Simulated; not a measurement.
# Atoms in GdSe

GdSe, cubic, space group Fm3̄m (No. 225), with a = 5.756 Å. The picture shows the structure after relaxing cell and atoms with PBEsol.

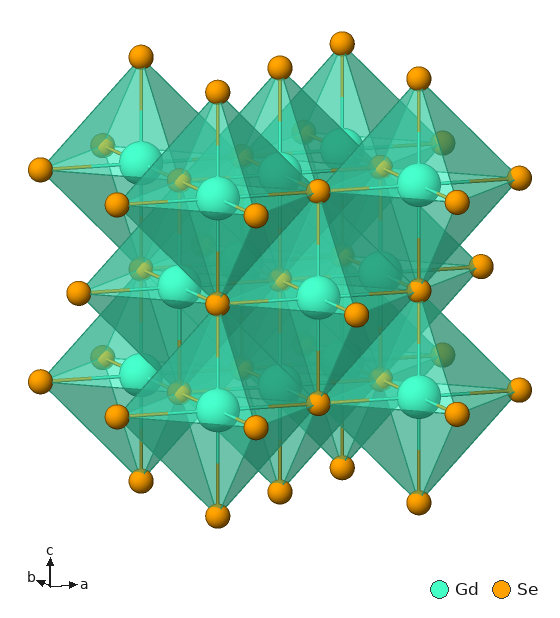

The Gd atoms sit inside the shaded polyhedra. The frame is the conventional cell. Atoms beyond the cell are drawn where they complete the neighbours of those inside.

Each Gd has six Se neighbours, 2.88 Å away, at the corners of a regular octahedron. The GdSe₆ octahedra share edges and corners with one another. Each Se is bound to six Gd. The bonds link all atoms into one three-dimensional net.

With 4 formula units in a cell of 190.7 Å³ the density is 8.23 g/cm³.

The run (cell relaxation, PBEsol, spin-polarised, GdSe, 4 atoms, k-mesh 15×15×15, cutoff 420 eV) took 3.1 min on 4 threads of Intel Xeon Platinum 8259CL at 2.50GHz (Skylake/Cascade Lake), shared host.
